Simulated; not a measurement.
# V_P (site 1) in CdP2 (Pna2_1), charge 0, part 2 of 2

Aim: the structure, spin and electronic states of V_P (site 1) in CdP2 (Pna2_1) with charge 0. The model is a cell of 24 host atoms with 1 P taken out.

Plane-wave PAW DFT, LDA; relaxation and single points of a defect supercell.

So far: The structure; Geometry, LDA.

**3. Single point**

Level of this step: plane-wave PAW DFT, LDA; single point of a neutral defect supercell on the structure relaxed with LDA; PAW set soft_1.

This run also reports how far each state near the gap is spread, and the spin density at the nuclei.

Input file q0_M1.point/input.yaml:

```yaml
crystal:
  checkpoint: "../q0_M1.relax.run"
  host: checkpoint
basis:
  ecutwfc: 420
  xc_grid: 2
hamiltonian:
  xc: lda
  pseudopotentials: { kind: paw, paw: { folder: soft_1 }, xc_functional: pbe }
kpoints:
  mp_grid: { grid: [2, 2, 2], shift: [0.5, 0.5, 0.5] }
magnetization:
  spin_polarized: true
  initial_magnetization: 1
  spin_locking: { lock_magnetization: hard }
scf:
  occupations: { method: fixed }
  max_iter: 80
output:
  forces: true
  eigenvalues: true
  charged_corrections:
    epsilon: [9.62, 10.11, 10.42]
    static_epsilon: [11.36, 12.08, 11.43]
    defect_position: [0.416733, 0.680085, 0.313739]
  eigenstates: { localisation: true }
  populations: true
  efg: {}
checkpoint:
  write: "../q0_M1.point.run"
  compress: false
  write_wavefunctions: false
  write_every: 100000
```

Run with:

```
$ dft run input.yaml --threads 8 --pin off --max-ram 15073MiB --backend cpu --events-out ev --progress --plain --runs-dir out
```

Numbers of over 12 decimals in the logs are rounded to 6 here.

The log of the run:

```text
[...]
crystal.checkpoint: the structure is that of <dir>, a `relax` run, at its step 6: its result, under lda at a charge of 0 e; 23 atoms read, 0 with a starting moment; no density is read with it (checkpoint.read); crystal.structure_sha256 for this input is
Cd: output.efg is read without spin–orbit coupling, which moves field gradients at and beside such atoms by some per cent and up to a factor of two; PAW files take it under magnetization.noncollinear and magnetization.spin_orbit
[...]
Crystal: 23 atoms, lattice volume = 531.409 Å³
Basis set: ecut = 420 eV, 10433 PW (Γ), exchange–correlation on 100×150×150 points (8 copies of the dense FFT grid, shifted against one another)
Bands: 142, of which v1, the nominal top of the filled ones, is band 118 counted from 1 (117 counted from 0)
Symmetry: 1 space group operations
[...]
k-points: 4 of 8 (time reversal used)
[...]
Starting moments: Σ|m| = 1 μB on 23 of 23 sites
[...]
SCF iter   1: F=—  HF=-75838.506644 eV  |F-HF|=—  |Δ(HF+E_count)|=         —  Δρ=2.23e-2 (↑2.23e-2 ↓2.04e-2)  dr2=1.61e1  dr2_m=3.89e-2  M=1.000 μB ∫|m|=1.001 μB  β_m=0.30  ethr=3.10e-3  ⟨swp⟩=6.0  Hψ=4390  notcnv=0  defer=166
[...]
SCF iter  10: F=-75833.415118 eV  HF=-75833.415118 eV  |F-HF|=1.60e-9  |Δ(HF+E_count)|=   1.88e-8  Δρ=1.08e-6 (↑1.08e-6 ↓1.08e-6)  dr2=4.93e-8  dr2_m=9.72e-12  M=1.000 μB ∫|m|=1.012 μB  ethr=4.26e-11  ⟨swp⟩=18.6  Hψ=7164  notcnv=0
SCF 1 converged in 10 iterations: F = -75833.415118 eV  dr2 = 4.93e-8
[...]
SCF converged after 10 iterations
[...]
Magnetization: 1.0000 μB (118.0000 up, 117.0000 down)
Absolute magnetization: 1.0150 μB (∫|ρ↑−ρ↓|, with the PAW one-centre terms)
[...]
Per-site moments (μB) at R_I (Å): [(0.011540, 1.034457), (0.00204488, 1.027526), (0.019064, 1.045285), [... 20 left out ...]
Free energy (F): -75833.415118 eV
[...]
Internal energy: -75833.415118 eV  (E = F + TS)
E sigma→0 (E₀):  -75833.415118 eV
Fermi energy:    7.734047 (↑ 7.734047, ↓ 7.181272) eV
[...]
--- Forces (eV/Å), atoms counted from 1 ---
  atom   1  Cd     0.00157453     0.00210486     0.00088558
  atom   2  Cd     0.00037910    -0.00782918    -0.00249284
  atom   3  Cd    -0.00263333     0.00409933    -0.00232325
  [... 1 atom left out ...]
  atom   5  Cd    -0.00083947    -0.00138593    -0.00227177
  atom   6  Cd     0.00405277     0.00536784     0.00111449
  atom   7  Cd     0.00117022     0.00108580     0.00628270
  atom   8  Cd    -0.00512729     0.00538637    -0.00961723
  [... 4 atoms left out ...]
  atom  13  P     -0.00026793    -0.00127224    -0.00374310
  atom  14  P     -0.00120293    -0.00474841    -0.00269950
  [... 1 atom left out ...]
  atom  16  P      0.00030803    -0.00097191     0.00412292
  [... 1 atom left out ...]
  atom  18  P      0.00502121     0.00038199    -0.00234462
  [... 5 atoms left out ...]
  max |Σ_I F_I| component: 1.60e-5 eV/Å
--- PAW observables at the nuclei: V_zz in 10²¹ V/m², potentials from the cell's mean, atoms counted from 1 ---
  atom   1  Cd V_zz =    -7.209175   η = 0.2376   by run symmetry: allowed
            electrostatic potential = -7704.099589 V   contact ρ = 1088967.592712 e/Å³   contact ρ_s (e/Å³): all electrons +0.502475, valence +0.516948
  [... 2 lines on atoms farther from the defect left out ...]
  atom   3  Cd V_zz =    -6.976948   η = 0.6409   by run symmetry: allowed
[...]
atom   5  Cd V_zz =    -7.457392   η = 0.7322   by run symmetry: allowed
[...]
atom   6  Cd V_zz =   +27.422627   η = 0.3037   by run symmetry: allowed
[...]
atom   7  Cd V_zz =   +25.383895   η = 0.2322   by run symmetry: allowed
[...]
atom   8  Cd V_zz =    -5.733229   η = 0.4757   by run symmetry: allowed
[...]
atom  13  P  V_zz =    -6.997488   η = 0.9083   by run symmetry: allowed
[...]
atom  14  P  V_zz =    -6.413377   η = 0.9242   by run symmetry: allowed
[...]
atom  16  P  V_zz =    -5.679513   η = 0.6223   by run symmetry: allowed
[...]
atom  18  P  V_zz =    -5.601221   η = 0.8544   by run symmetry: allowed
[...]
--- Band table (eV; the first three rows and the last of 8) ---
[...]
[... further k-points left out ...]
--- Löwdin populations: 23 sites ---
  site symbol       q [e]    m [muB]
     0     Cd     18.8142     0.0076
     1     Cd     18.7843     0.0025
     2     Cd     18.8514     0.0223
  [... 1 atom left out ...]
     4     Cd     18.8168     0.0010
     5     Cd     18.8828     0.0072
     6     Cd     18.8721     0.0088
     7     Cd     18.8169     0.0140
  [... 4 atoms left out ...]
    12      P      5.3974     0.0437
    13      P      5.3879     0.0336
  [... 1 atom left out ...]
    15      P      5.6264     0.3253
  [... 1 atom left out ...]
    17      P      5.6648     0.2203
  [... 5 atoms left out ...]
  spilling = 0.011402 (of n_electrons = 235.000000)
```

The job ended after 18 s (8 threads of Arm Neoverse V2, shared host; peak memory 2.7 GiB; 2.3 min of CPU time).

States next to the filling edge at the first k-point, on the run's own zero (eigenstates.tsv). The participation number counts the atoms that a state is spread over, of 23; bands count from 0.

```csv
spin,band,energy (eV),occupation,participation,largest share on,share
down,111,6.182,1.00,17.4,P14,0.11
down,112,6.360,1.00,17.0,P16,0.14
down,113,6.693,1.00,17.3,P9,0.11
down,114,6.819,1.00,15.8,P10,0.14
down,115,7.069,1.00,18.3,P17,0.10
down,116,7.181,1.00,13.8,P18,0.17
down,117,7.912,0.00,10.3,P16,0.21
down,118,8.853,0.00,20.9,Cd6,0.09
down,119,9.068,0.00,17.7,Cd7,0.14
down,120,9.213,0.00,20.9,P20,0.07
down,121,9.305,0.00,20.7,P17,0.07
up,112,6.307,1.00,18.2,P16,0.12
up,113,6.654,1.00,17.2,P9,0.11
up,114,6.789,1.00,15.7,P10,0.14
up,115,7.022,1.00,18.6,P17,0.09
up,116,7.131,1.00,13.8,P18,0.17
up,117,7.734,1.00,10.4,P16,0.20
up,118,8.822,0.00,20.8,Cd6,0.09
up,119,9.035,0.00,17.3,Cd7,0.15
up,120,9.179,0.00,20.9,P20,0.07
up,121,9.274,0.00,20.8,P17,0.06
up,122,9.317,0.00,19.7,Cd6,0.09
```

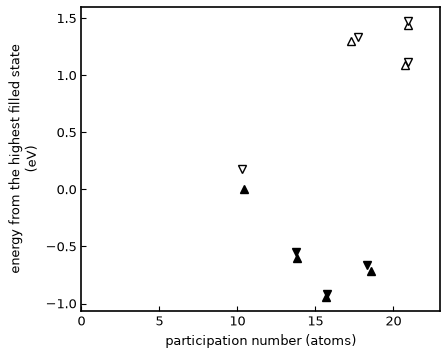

States next to the filling edge at the first k-point: energy against spread. Filled marks are occupied, open marks empty; triangles up and down are the spins.

Under LDA at the first k-point of a 2×2×2 shifted mesh, the highest filled state is spin up, spread over 10 of 23 atoms, and the lowest empty one, 0.18 eV above it, is spin down, spread over 10 of 23 atoms.

Löwdin populations of the atoms near the centre, and their excess over far atoms of the same element, which can also hold differences between inequivalent host sites (the log counts sites from 0):

```csv
atom,distance from the centre (Å),electrons,excess
P18,1.80,5.665,0.242
P16,2.00,5.626,0.204
Cd7,2.67,18.872,0.082
Cd6,2.93,18.883,0.093
P14,3.45,5.388,-0.035
P13,3.56,5.397,-0.025
Cd5,3.64,18.817,0.027
Cd8,3.66,18.817,0.027
```

The largest moments in the atoms' spheres: P16 0.13, P18 0.09, P9 0.02, Cd3 0.02, P13 0.02, P14 0.02 μB.

Contact couplings A = (2/3) μ0 ge μB gN μN ρs / (2S h), for each element's most abundant magnetic isotope:

```csv
atom,isotope,distance from the centre (Å),contact spin density (e/Å³),A (MHz)
P16,31P,2.00,1.64,441.0
P18,31P,1.80,1.53,411.9
Cd3,111Cd,3.72,2.62,-369.3
Cd8,111Cd,3.66,1.30,-182.9
Cd7,111Cd,2.67,1.00,-141.2
Cd6,111Cd,2.93,0.985,-138.9
P9,31P,6.03,0.322,86.4
Cd1,111Cd,3.88,0.502,-70.9
Cd4,111Cd,4.79,0.394,-55.6
P21,31P,4.12,0.124,33.3
```

**4. A series in cutoff**

q0_M1.s0/input.yaml, as its differences from q0_M1.point/input.yaml of step 3:

```diff
@@ -4,3 +4,3 @@
 basis:
-  ecutwfc: 420
+  ecutwfc: 200
   xc_grid: 2
@@ -25,7 +25,4 @@
     defect_position: [0.416733, 0.680085, 0.313739]
-  eigenstates: { localisation: true }
-  populations: true
-  efg: {}
 checkpoint:
-  write: "../q0_M1.point.run"
+  write: "../q0_M1.s0.run"
   compress: false
```

Single points on the same structure, on Arm Neoverse V2, shared host:

```csv
setting,threads,energy less the last (eV),largest force (eV/Å),SCF cycles,time,peak memory (GiB)
200,8,70.7495,0.101,10,5.7 s,1.1
300,8,0.9732,0.019,10,10 s,1.8
460,8,0.0146,0.010,10,19 s,3.1
600,8,0.0045,0.010,10,28 s,4.3
700,8,0.0008,0.010,10,33 s,5.2
800,8,0.0000,0.010,10,42 s,6.3
```

From the caveats of place-levels on the LDA run of this state at a 2×2×2 shifted mesh, each cut to its opening words:

- charge 0 (1 μB): the far atoms show a dipole or second moment of the defect's charge, for which the correction takes or leaves out 0.079 eV: further moments aren't read, and [...]

**5. What came out**

| Property | Result |
| --- | --- |
| charge | 0 |
| total moment | 1.00 μB, locked in the input |
| energy gained in the first finished relaxation of this state as set up | 0.58 eV, from the randomly displaced start |
| largest displacement from the ideal sites | 0.38 Å |
| atoms nearest to the centre | P 1.80, P 2.00, Cd 2.67, Cd 2.93, P 3.45, P 3.56 Å |
| highest filled state at the first k-point | spin up, spread over 10 of 23 atoms |
| lowest empty state at the first k-point | 0.18 eV above it, spin down, spread over 10 of 23 atoms |
| largest contact hyperfine coupling | 441 MHz (31P, P16) |

In words: At charge 0 the cell relaxes by 0.58 eV from its start (a figure that depends in part on that start) in its first finished relaxation; after the last one (LDA) atoms stand up to 0.38 Å from the ideal sites; at the first k-point the highest filled state is spread over 10 of 23 atoms and the lowest empty one lies 0.18 eV above it. place-levels (LDA) holds charge 0 at 1 μB, and puts (+1/0) at 0.59 eV and (0/−1) at 0.63 eV above the valence top, with a gap of 1.31 eV. The energy fell by 0.583 eV from the randomly displaced start; against the sites as typed, Cd6 ends farthest off, by 0.38 Å, once the mean shift is taken out. Limits: the images are only 7.4 Å apart; LDA makes the gap too small and tends to spread out bound carriers; spin–orbit coupling, which can matter with heavy atoms, is left out.

[Logs are printed without paths, hosts, clocks, repeated set-up lines and the standing remarks that a program may print on its own settings, such as how far it seeks lower states.]

[Hosts, paths, dates, database ids (printed as entryN), source tags and the programs' standing remarks are cut or masked in the printed files.]

[A defect's name tells the site on which it was built; relaxed atoms can leave that site.]

[For some hosts the program warned that the k-mesh of the response run may be too coarse for force constants and the static dielectric constant; such warnings are not shown here.]
